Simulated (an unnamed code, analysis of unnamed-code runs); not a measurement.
# Migration in Ba2ZnF6 (I4/mmm): V_F hop (2.8 Å), charge 0, part 3 of 5

Wanted: path and barrier of a jump of F in Ba2ZnF6 (I4/mmm) at charge 0. The case: V_F hop (2.8 Å), in a cell of 36 host atoms with 1 F taken out.

unnamed code; plane-wave PAW DFT, LDA; nudged elastic band between two relaxed defect structures.

So far: The starting structure; Relaxation of the start point, charge 0; Relaxation of the end point, charge 0.

## Step 4: Nudged elastic band, charge 0

5 movable images are laid between the ends on a pair-potential path, which keeps atoms from colliding in the first guess. Each image feels the true force across the path and a spring force along it. The highest image is set to climb to the top of the path.

This step: plane-wave PAW DFT, LDA; nudged elastic band between two relaxed defect structures.

Contents of q0_M1.neb/input.yaml:

```yaml
crystal:
  lattice:
    - [0.0, -8.07388578, 0.0]
    - [8.07388578, 0.0, 0.0]
    - [-2.01847145, 2.01847145, 7.75712518]
  atoms:
    - { symbol: Ba, position: [0.42137825, 0.41899123, 0.69899625] }
    - { symbol: Ba, position: [0.07221419, 0.0722695, 0.2939609] }
    - { symbol: Zn, position: [0.25213709, 0.25159058, 0.00314996] }
    - { symbol: F, position: [0.3159054, 0.31515627, 0.24792953] }
    - { symbol: F, position: [0.18862198, 0.1883841, 0.75582695] }
    - { symbol: F, position: [0.19750466, 0.00231942, 0.00172314] }
    - { symbol: F, position: [0.12331268, 0.37168511, 0.49675474] }
    - { symbol: F, position: [0.37395116, 0.12378586, 0.49555608] }
    - { symbol: F, position: [0.00252525, 0.30391069, 0.00278688] }
    - { symbol: Ba, position: [0.41961267, 0.92978082, 0.70055061] }
    - { symbol: Ba, position: [0.07499805, 0.5767618, 0.3031027] }
    - { symbol: Zn, position: [0.2513798, 0.74948532, -3.322e-05] }
    - { symbol: F, position: [0.31473094, 0.80808287, 0.24647797] }
    - { symbol: F, position: [0.18800752, 0.68965967, 0.75364041] }
    - { symbol: F, position: [0.30432221, 0.49779809, -0.00310248] }
    - { symbol: F, position: [0.12336923, 0.87650169, 0.49662199] }
    - { symbol: F, position: [0.38045112, 0.62653592, 0.50883947] }
    - { symbol: F, position: [0.00583119, 0.69480343, 0.0003706] }
    - { symbol: Ba, position: [0.93126176, 0.42132172, 0.7018954] }
    - { symbol: Ba, position: [0.57746033, 0.073846, 0.30174134] }
    - { symbol: Zn, position: [0.74941286, 0.25077843, -0.0001176] }
    - { symbol: F, position: [0.80843757, 0.3150041, 0.24629511] }
    - { symbol: F, position: [0.69018739, 0.18757111, 0.75351548] }
    - { symbol: F, position: [0.80602116, 0.00503075, -0.00105472] }
    - { symbol: F, position: [0.62994076, 0.38174617, 0.50862856] }
    - { symbol: F, position: [0.87525422, 0.1229526, 0.49743901] }
    - { symbol: F, position: [0.49895104, 0.19476884, -0.00051478] }
    - { symbol: Ba, position: [0.9304401, 0.93124522, 0.70345121] }
    - { symbol: Ba, position: [0.57675964, 0.57655356, 0.30033549] }
    - { symbol: Zn, position: [0.74410788, 0.74417426, -0.0216578] }
    - { symbol: F, position: [0.80486998, 0.80467238, 0.2306776] }
    - { symbol: F, position: [0.69095392, 0.49409611, -0.00562891] }
    - { symbol: F, position: [0.62785782, 0.87256647, 0.50921422] }
    - { symbol: F, position: [0.87433057, 0.62981405, 0.50916781] }
    - { symbol: F, position: [0.49469465, 0.80840265, -0.00287113] }
basis:
  ecutwfc: 420
  xc_grid: 2
hamiltonian:
  xc: lda
kpoints:
  mp_grid: { grid: [1, 1, 1] }
magnetization:
  spin_polarized: true
  initial_magnetization: 1
  spin_locking: { lock_magnetization: hard }
scf:
  occupations: { method: fixed }
  max_iter: 60
output:
  forces: true
neb:
  images: 5
  f_tol: 0.05
  climbing: true
  initial_path: idpp
  max_iterations: 45
  order_check: false
  final_atoms:
    - { symbol: Ba, position: [0.42441886, 0.42372138, 0.70924089] }
    - { symbol: Ba, position: [0.07439176, 0.07604087, 0.29858123] }
[... 1 atom line left out ...]
    - { symbol: F, position: [0.35488868, 0.31058423, 0.2532432] }
[... 12 atom lines left out ...]
    - { symbol: F, position: [0.37933209, 0.61652094, 0.50123274] }
    - { symbol: F, position: [0.00158886, 0.69669679, -0.00094087] }
    - { symbol: Ba, position: [0.93850207, 0.42604891, 0.70642547] }
[... 3 atom lines left out ...]
    - { symbol: F, position: [0.69879484, 0.22404508, 0.75008468] }
[... 1 atom line left out ...]
    - { symbol: F, position: [0.68812344, 0.64971015, 0.745027] }
[... 3 atom lines left out ...]
    - { symbol: Ba, position: [0.5753742, 0.57996017, 0.2974202] }
    - { symbol: Zn, position: [0.75044806, 0.74683918, -0.00520883] }
[... 1 atom line left out ...]
    - { symbol: F, position: [0.70249342, 0.50425261, 0.01792544] }
    - { symbol: F, position: [0.62827268, 0.8760886, 0.50597463] }
    - { symbol: F, position: [0.87348297, 0.6205049, 0.49910993] }
    - { symbol: F, position: [0.49992379, 0.80116502, -0.0065002] }
```

On the command line:

```bash
> dft run input.yaml --threads 4 --pin off --max-ram 7536MiB --backend cpu --events-out ev --progress --plain --runs-dir out
```

Numbers of over 12 decimals in the logs are rounded to 6 here.

Output:

```text
[...]
Warning: neb: disabling space-group detection — the band's intermediate images generally break the endpoint symmetry, so no spatial operation reduces the k-mesh or symmetrises the density, except that a semilocal band can use its path's symmetry ahead of [...]
[...]
parallel-image band execution: 4 concurrent image workers
NEB image 0
Crystal: 35 atoms, lattice volume = 505.669 Å³
Basis set: ecut = 420 eV, 9911 PW (Γ), exchange–correlation on 108×108×120 points (8 copies of the dense FFT grid, shifted against one another)
Bands: 180, of which v1, the nominal top of the filled ones, is band 145 counted from 1 (144 counted from 0)
Symmetry: 1 space group operations
k-points: 1
[...]
Starting moments: Σ|m| = 1 μB on 35 of 35 sites
[...]
SCF iter   1: F=—  HF=-77574.006156 eV  |F-HF|=—  |Δ(HF+E_count)|=         —  Δρ=9.18e-2 (↑9.16e-2 ↓9.18e-2)  dr2=1.47e2  dr2_m=7.85e-2  M=1.000 μB ∫|m|=1.038 μB  β_m=0.30  ethr=3.10e-3  ⟨swp⟩=5.0  Hψ=1366  notcnv=0  defer=66
[...]
SCF iter  13: F=-77531.505925 eV  HF=-77531.505925 eV  |F-HF|=2.81e-8  |Δ(HF+E_count)|=   1.69e-7  Δρ=1.72e-6 (↑1.65e-6 ↓1.72e-6)  dr2=4.91e-8  dr2_m=1.66e-10  M=1.000 μB ∫|m|=1.036 μB  ethr=3.46e-11  ⟨swp⟩=2.5  Hψ=1237  notcnv=0
SCF 1 converged in 13 iterations: F = -77531.505925 eV  dr2 = 4.91e-8
[...]
NSCF: frozen V_eff on 1 k-points
NEB image 6
[...]
SCF iter   1: F=—  HF=-77573.534868 eV  |F-HF|=—  |Δ(HF+E_count)|=         —  Δρ=9.24e-2 (↑9.24e-2 ↓9.09e-2)  dr2=1.45e2  dr2_m=4.73e-2  M=1.000 μB ∫|m|=1.025 μB  β_m=0.30  ethr=3.10e-3  ⟨swp⟩=5.0  Hψ=1358  notcnv=0  defer=66
[...]
SCF iter  12: F=-77531.123033 eV  HF=-77531.123033 eV  |F-HF|=3.91e-8  |Δ(HF+E_count)|=   8.41e-8  Δρ=1.73e-6 (↑1.68e-6 ↓1.73e-6)  dr2=6.54e-8  dr2_m=1.36e-10  M=1.000 μB ∫|m|=1.044 μB  ethr=3.46e-11  ⟨swp⟩=3.0  Hψ=1371  notcnv=0
SCF 2 converged in 12 iterations: F = -77531.123033 eV  dr2 = 6.54e-8
[...]
NEB end point (image 0): max|allowed force component| = 1.725e-2 eV/Å (the criterion of neb.relax_end_points is 1.000e-2)
NEB end point (image 6): max|allowed force component| = 9.563e-3 eV/Å (the criterion of neb.relax_end_points is 1.000e-2)
NEB image 1
[...]
SCF iter   1: F=—  HF=-77573.568682 eV  |F-HF|=—  |Δ(HF+E_count)|=         —  Δρ=9.16e-2 (↑9.15e-2 ↓9.16e-2)  dr2=1.45e2  dr2_m=7.82e-2  M=1.000 μB ∫|m|=1.033 μB  β_m=0.30  ethr=3.10e-3  ⟨swp⟩=5.0  Hψ=1366  notcnv=0  defer=66
[...]
SCF iter  13: F=-77531.303226 eV  HF=-77531.303226 eV  |F-HF|=2.56e-8  |Δ(HF+E_count)|=   1.06e-7  Δρ=1.47e-6 (↑1.41e-6 ↓1.47e-6)  dr2=3.42e-8  dr2_m=1.10e-10  M=1.000 μB ∫|m|=1.038 μB  ethr=3.46e-11  ⟨swp⟩=4.0  Hψ=1121  notcnv=0
SCF 3 converged in 13 iterations: F = -77531.303226 eV  dr2 = 3.42e-8
NEB image 2
[...]
SCF iter   1: F=—  HF=-77573.032178 eV  |F-HF|=—  |Δ(HF+E_count)|=         —  Δρ=9.14e-2 (↑9.14e-2 ↓9.13e-2)  dr2=1.43e2  dr2_m=7.36e-2  M=1.000 μB ∫|m|=1.022 μB  β_m=0.30  ethr=3.10e-3  ⟨swp⟩=5.5  Hψ=1365  notcnv=0  defer=65
[...]
SCF iter  13: F=-77530.967458 eV  HF=-77530.967458 eV  |F-HF|=2.55e-8  |Δ(HF+E_count)|=   9.69e-8  Δρ=1.32e-6 (↑1.30e-6 ↓1.32e-6)  dr2=2.68e-8  dr2_m=7.31e-11  M=1.000 μB ∫|m|=1.040 μB  ethr=3.46e-11  ⟨swp⟩=2.0  Hψ=1204  notcnv=0
SCF 4 converged in 13 iterations: F = -77530.967458 eV  dr2 = 2.68e-8
NEB image 3
[...]
SCF iter   1: F=—  HF=-77572.666844 eV  |F-HF|=—  |Δ(HF+E_count)|=         —  Δρ=9.14e-2 (↑9.14e-2 ↓9.12e-2)  dr2=1.43e2  dr2_m=5.87e-2  M=1.000 μB ∫|m|=1.020 μB  β_m=0.30  ethr=3.10e-3  ⟨swp⟩=6.0  Hψ=1370  notcnv=0  defer=62
[...]
SCF iter  13: F=-77530.712275 eV  HF=-77530.712275 eV  |F-HF|=2.64e-8  |Δ(HF+E_count)|=   2.20e-7  Δρ=1.57e-6 (↑1.54e-6 ↓1.57e-6)  dr2=4.78e-8  dr2_m=5.85e-11  M=1.000 μB ∫|m|=1.044 μB  ethr=3.46e-11  ⟨swp⟩=2.0  Hψ=1190  notcnv=0
SCF 5 converged in 13 iterations: F = -77530.712275 eV  dr2 = 4.78e-8
NEB image 4
[...]
SCF iter   1: F=—  HF=-77572.661673 eV  |F-HF|=—  |Δ(HF+E_count)|=         —  Δρ=9.20e-2 (↑9.20e-2 ↓9.12e-2)  dr2=1.43e2  dr2_m=3.59e-2  M=1.000 μB ∫|m|=1.021 μB  β_m=0.30  ethr=3.10e-3  ⟨swp⟩=6.0  Hψ=1364  notcnv=0  defer=66
[...]
SCF iter  13: F=-77530.654278 eV  HF=-77530.654278 eV  |F-HF|=2.68e-8  |Δ(HF+E_count)|=   2.59e-7  Δρ=1.80e-6 (↑1.69e-6 ↓1.80e-6)  dr2=5.50e-8  dr2_m=1.33e-10  M=1.000 μB ∫|m|=1.050 μB  ethr=3.46e-11  ⟨swp⟩=3.0  Hψ=1348  notcnv=0
SCF 6 converged in 13 iterations: F = -77530.654278 eV  dr2 = 5.50e-8
NEB image 5
[...]
SCF iter   1: F=—  HF=-77573.129635 eV  |F-HF|=—  |Δ(HF+E_count)|=         —  Δρ=9.25e-2 (↑9.25e-2 ↓9.11e-2)  dr2=1.45e2  dr2_m=3.98e-2  M=1.000 μB ∫|m|=1.024 μB  β_m=0.30  ethr=3.10e-3  ⟨swp⟩=6.0  Hψ=1364  notcnv=0  defer=62
[...]
SCF iter  13: F=-77530.860006 eV  HF=-77530.860006 eV  |F-HF|=4.56e-8  |Δ(HF+E_count)|=   9.74e-8  Δρ=1.85e-6 (↑1.82e-6 ↓1.85e-6)  dr2=4.67e-8  dr2_m=1.99e-10  M=1.000 μB ∫|m|=1.051 μB  ethr=3.46e-11  ⟨swp⟩=4.0  Hψ=1122  notcnv=0
SCF 7 converged in 13 iterations: F = -77530.860006 eV  dr2 = 4.67e-8
NEB iter   1: max|band force component| = 6.857e-1 eV/Å  barrier→ = 0.8516 eV  barrier← = 0.4688 eV  Δτ_max = 0.2000 Å  (90 SCF iters)
  M     (μB):  +1.0000  +1.0000  +1.0000  +1.0000  +1.0000  +1.0000  +1.0000
  M_abs (μB):   1.0330   1.0337   1.0346   1.0361   1.0395   1.0408   1.0381
NEB image 1
[...]
Starting moments: Σ|m| = 1 μB on 35 of 35 sites; this step starts from the density that it was given
[...]
iter 1 solved again at ethr=1.99e-4 eV; its pass at ethr=3.10e-3 eV (dr2=5.75e-1 eV) is discarded
[...]
SCF iter   9: F=-77531.266916 eV  HF=-77531.266916 eV  |F-HF|=4.28e-9  |Δ(HF+E_count)|=   1.76e-7  Δρ=1.32e-6 (↑1.31e-6 ↓1.32e-6)  dr2=3.57e-8  dr2_m=1.45e-10  M=1.000 μB ∫|m|=1.035 μB  ethr=3.46e-11  ⟨swp⟩=3.0  Hψ=1244  notcnv=0
SCF 8 converged in 9 iterations: F = -77531.266916 eV  dr2 = 3.57e-8
NEB image 2
[...]
SCF iter  10: F=-77530.881746 eV  HF=-77530.881746 eV  |F-HF|=1.34e-8  |Δ(HF+E_count)|=   1.64e-8  Δρ=9.91e-7 (↑9.73e-7 ↓9.91e-7)  dr2=1.24e-8  dr2_m=1.38e-11  M=1.000 μB ∫|m|=1.037 μB  ethr=2.02e-11  ⟨swp⟩=1.0  Hψ=931  notcnv=0
SCF 9 converged in 10 iterations: F = -77530.881746 eV  dr2 = 1.24e-8
NEB image 3
[...]
SCF iter   7: F=-77530.831546 eV  HF=-77530.831546 eV  |F-HF|=2.78e-8  |Δ(HF+E_count)|=   3.51e-8  Δρ=1.54e-6 (↑1.54e-6 ↓1.52e-6)  dr2=3.15e-8  dr2_m=2.07e-10  M=1.000 μB ∫|m|=1.050 μB  ethr=3.46e-11  ⟨swp⟩=4.0  Hψ=1099  notcnv=0
SCF 33 converged in 7 iterations: F = -77530.831546 eV  dr2 = 3.15e-8
NEB image 1
[...]
NEB image 2
[...]
NEB image 3
[...]
NEB image 5
[...]
NEB image 4
[...]
the band table was solved once a step of the walk had ended and its energy, with any forces and stress, was formed, with the checks that follow a solve (1735 applications of the Hamiltonian). They found nothing against the state; [...]
NEB iter   7: max|band force component| = 4.034e-2 eV/Å  barrier→ = 0.6744 eV  barrier← = 0.2915 eV  CI = image 4  Δτ_max = 0.0000 Å  (7 SCF iters)
  M     (μB):  +1.0000  +1.0000  +1.0000  +1.0000  +1.0000  +1.0000  +1.0000
  M_abs (μB):   1.0330   1.0332   1.0339   1.0344   1.0365   1.0401   1.0381
NEB image 0, for a test of the images' electronic states
iteration 13: the least curvature of the free energy that was read at this close is 0.940 (0.940 in the run's own bands): not negative
NEB image 4, for a test of the images' electronic states
[...]
NEB image 6, for a test of the images' electronic states
[...]
NEB image 0, for a test of the images' electronic states
[...]
SCF iter   9: F=-77531.505925 eV  HF=-77531.505925 eV  |F-HF|=2.91e-10  |Δ(HF+E_count)|=   8.98e-8  Δρ=1.15e-6 (↑1.15e-6 ↓1.15e-6)  dr2=2.19e-8  dr2_m=4.26e-11  M=1.000 μB ∫|m|=1.036 μB  ethr=3.46e-11  ⟨swp⟩=4.0  Hψ=978  notcnv=0
SCF 34 converged in 9 iterations: F = -77531.505925 eV  dr2 = 2.19e-8
NEB image 4, for a test of the images' electronic states
[...]
SCF iter  10: F=-77530.831546 eV  HF=-77530.831546 eV  |F-HF|=3.79e-8  |Δ(HF+E_count)|=   2.27e-8  Δρ=1.73e-6 (↑1.72e-6 ↓1.73e-6)  dr2=3.66e-8  dr2_m=1.27e-10  M=1.000 μB ∫|m|=1.050 μB  ethr=2.08e-11  ⟨swp⟩=2.0  Hψ=957  notcnv=0
SCF 35 converged in 10 iterations: F = -77530.831546 eV  dr2 = 3.66e-8
NEB image 4, for a test of the images' electronic states
[...]
SCF iter  10: F=-77530.831546 eV  HF=-77530.831546 eV  |F-HF|=2.37e-8  |Δ(HF+E_count)|=   1.59e-8  Δρ=1.50e-6 (↑1.44e-6 ↓1.50e-6)  dr2=2.97e-8  dr2_m=9.54e-11  M=1.000 μB ∫|m|=1.050 μB  ethr=3.40e-11  ⟨swp⟩=2.0  Hψ=947  notcnv=0
SCF 36 converged in 10 iterations: F = -77530.831546 eV  dr2 = 2.97e-8
NEB image 6, for a test of the images' electronic states
[...]
SCF iter  10: F=-77531.123033 eV  HF=-77531.123033 eV  |F-HF|=2.95e-8  |Δ(HF+E_count)|=   3.33e-9  Δρ=1.75e-6 (↑1.75e-6 ↓1.73e-6)  dr2=3.76e-8  dr2_m=1.66e-10  M=1.000 μB ∫|m|=1.044 μB  ethr=2.89e-11  ⟨swp⟩=2.0  Hψ=939  notcnv=0
SCF 37 converged in 10 iterations: F = -77531.123033 eV  dr2 = 3.76e-8
SCF converged after 7 iterations
[...]
Magnetization: 1.0000 μB (145.0000 up, 144.0000 down)
Absolute magnetization: 1.0365 μB (∫|ρ↑−ρ↓|, with the PAW one-centre terms)
[...]
Per-site moments (μB) at R_I (Å): [(0.0031773, 1.017610), (0.0021343, 1.030474), (0.00879297, 0.796698), [... 32 left out ...]
Free energy (F): -77530.831546 eV
[...]
Internal energy: -77530.831546 eV  (E = F + TS)
E sigma→0 (E₀):  -77530.831546 eV
Fermi energy:    9.910942 (↑ 9.910942, ↓ 5.813584) eV
[...]
--- Forces (eV/Å), atoms counted from 1 ---
  atom   1  Ba    -0.00607271     0.01362991     0.00061052
  atom   2  Ba    -0.01092171     0.00488120    -0.00416299
  [... 14 atoms left out ...]
  atom  17  F      0.00219522     0.00173900     0.00192286
  [... 1 atom left out ...]
  atom  19  Ba     0.00567744    -0.01308985    -0.00332363
  [... 3 atoms left out ...]
  atom  23  F      0.00471725    -0.00358471     0.00046265
  [... 1 atom left out ...]
  atom  25  F     -0.00762487     0.00184911     0.00861063
  [... 3 atoms left out ...]
  atom  29  Ba     0.02340917     0.00202412    -0.00775417
  atom  30  Zn     0.01222232     0.00721697     0.01687378
  [... 1 atom left out ...]
  atom  32  F      0.00465498    -0.00398712    -0.00489725
  atom  33  F      0.00184696     0.00128471    -0.00275160
  atom  34  F     -0.00577325    -0.00204260     0.00574963
  [... 1 atom left out ...]
  max |Σ_I F_I| component: 1.18e-4 eV/Å
--- Band table (eV) ---
[...]
this run last wrote the band of iteration 7 to <dir>; this run last wrote the band within `neb.f_tol` of iteration 6 to <dir>
--- NEB band (7 images, 7 band iterations, 307 SCF iterations, 39 more in tests of the images' electronic states and relaxations of end points) ---
  forward barrier  = 0.674379 eV
  backward barrier = 0.291487 eV
  climbing image's point = of an order that was not read
  energies are F+E_penalty+E_count in eV, relative to image 0
  image     s (Å)  Δ vs image 0  max|band force component| (eV/Å)     M (μB)  M_abs (μB)
      0    0.0000      0.000000                                 —    +1.0000      1.0330
      1    0.4721      0.095514                          1.579e-2    +1.0000      1.0332
      2    0.9439      0.353293                          2.246e-2    +1.0000      1.0339
      3    1.4156      0.575150                          4.034e-2    +1.0000      1.0344
  *   4    1.8947      0.674379                          2.329e-2    +1.0000      1.0365
      5    2.3663      0.521466                          3.347e-2    +1.0000      1.0401
      6    2.8394      0.382892                                 —    +1.0000      1.0381
  climbing-image geometry (image 4):
  cell:  # Å, volume = 505.6686 Å³
    - [0.0, -8.07388578, 0.0]
    - [8.07388578, 0.0, 0.0]
    - [-2.01847145, 2.01847145, 7.75712518]
  atoms:
    - { symbol: Ba, position: [0.418386, 0.420511, 0.707772] }
    - { symbol: Ba, position: [0.070736, 0.074902, 0.293687] }
    - { symbol: Zn, position: [0.257320, 0.249466, 0.008339] }
    - { symbol: F, position: [0.356537, 0.310048, 0.254199] }
    - { symbol: F, position: [0.181317, 0.184412, 0.757794] }
    - { symbol: F, position: [0.202136, 0.003017, 0.008335] }
    - { symbol: F, position: [0.124594, 0.369833, 0.488693] }
    - { symbol: F, position: [0.382366, 0.129582, 0.496428] }
    - { symbol: F, position: [0.012289, 0.299341, 0.028895] }
    - { symbol: Ba, position: [0.418003, 0.925173, 0.694485] }
    - { symbol: Ba, position: [0.072953, 0.580986, 0.297523] }
    - { symbol: Zn, position: [0.250916, 0.749600, 0.000655] }
    - { symbol: F, position: [0.318561, 0.809290, 0.249403] }
    - { symbol: F, position: [0.187263, 0.690910, 0.752071] }
    - { symbol: F, position: [0.296279, 0.496003, -0.001417] }
    - { symbol: F, position: [0.122893, 0.881381, 0.494663] }
    - { symbol: F, position: [0.366211, 0.621637, 0.499766] }
    - { symbol: F, position: [0.004328, 0.697788, -0.002959] }
    - { symbol: Ba, position: [0.943685, 0.423212, 0.706951] }
    - { symbol: Ba, position: [0.574998, 0.058030, 0.287331] }
    - { symbol: Zn, position: [0.748946, 0.253691, 0.002557] }
    - { symbol: F, position: [0.777559, 0.307224, 0.253744] }
    - { symbol: F, position: [0.701465, 0.212256, 0.753258] }
    - { symbol: F, position: [0.801945, 0.008085, -0.006841] }
    - { symbol: F, position: [0.668798, 0.562132, 0.663977] }
    - { symbol: F, position: [0.868331, 0.128612, 0.496841] }
    - { symbol: F, position: [0.494601, 0.189162, -0.023513] }
    - { symbol: Ba, position: [0.930144, 0.929801, 0.701055] }
    - { symbol: Ba, position: [0.580306, 0.579301, 0.313839] }
    - { symbol: Zn, position: [0.745228, 0.742181, -0.019469] }
    - { symbol: F, position: [0.806564, 0.815131, 0.236939] }
    - { symbol: F, position: [0.700776, 0.500266, 0.015669] }
    - { symbol: F, position: [0.629322, 0.876753, 0.511304] }
    - { symbol: F, position: [0.884461, 0.627971, 0.500213] }
    - { symbol: F, position: [0.492680, 0.799774, -0.010756] }
```

Run time: 4 min. Hardware: 4 threads of Arm Neoverse V1, shared host; peak memory 2.5 GiB.

Images along the path:

```
image  path (Å)  energy (eV)      F25: x, y, z (Å)
    0     0.000       0.0000  2.056, -4.059, 3.945
    1     0.472       0.0955  2.256, -4.063, 4.156
    2     0.944       0.3533  2.579, -4.065, 4.455
    3     1.416       0.5752  2.905, -4.064, 4.780
    4     1.895       0.6744  3.198, -4.060, 5.151
    5     2.366       0.5215  3.427, -4.063, 5.534
    6     2.839       0.3829  3.742, -4.052, 5.779
```

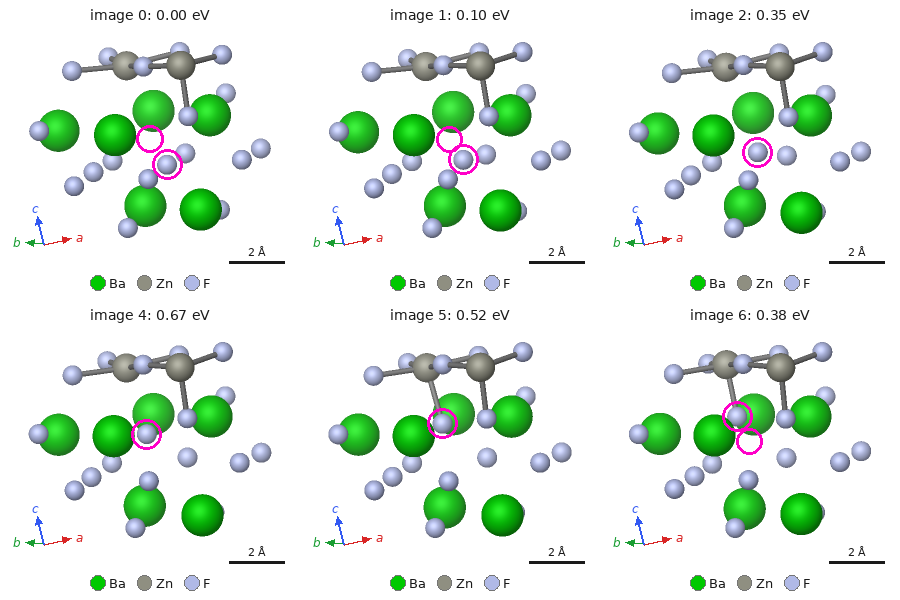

Images along the path; F25 is ringed. A ring with no atom in it marks the middle of the ideal hop.

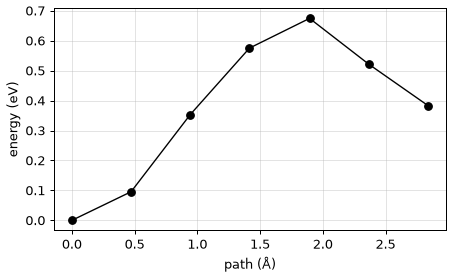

Energy along the path.

Numbers from this step:

| Item | Value |
| --- | --- |
| free energy | -77530.8315 eV |
| total moment | 1 μB |
| integral of the absolute spin density | 1.037 μB |
| spin contamination | 5.53e-4 |
| barrier forward | 0.6744 eV |
| barrier backward | 0.2915 eV |
| end less start | 0.3829 eV |
| hop length | 2.491 Å |

Track of the atom that was set to move:

```
image  x (Å)   y (Å)  z (Å)  nearest neighbour  distance (Å)
    0  2.056  -4.059  3.945                 Ba         2.535
    1  2.256  -4.063  4.156                 Ba         2.473
    2  2.579  -4.065  4.455                 Ba         2.421
    3  2.905  -4.064   4.78                 Ba         2.423
    4  3.198   -4.06  5.151                 Ba         2.467
    5  3.427  -4.063  5.534                 Zn         2.152
    6  3.742  -4.052  5.779                 Zn         1.958
```

The band met its tolerance of 0.05 eV/Å after 7 iterations, with image 4 on top (the start counts as 0). F25, which moves farthest between the ends, has 4 Ba at 2.53 to 2.62 Å and 7 F at 2.80 to 2.90 Å nearest at the start and 2 Ba at 2.47 Å, 2 F at 2.58 Å and 1 Zn at 2.59 Å at the top.

(Continued in part 4 of 5.)

[Logs are printed without paths, hosts, clocks, repeated set-up lines and the standing remarks that a program may print on its own settings, such as how far it seeks lower states.]

[Hosts, paths, dates, database ids (printed as entryN), source tags and the programs' standing remarks are cut or masked in the printed files.]
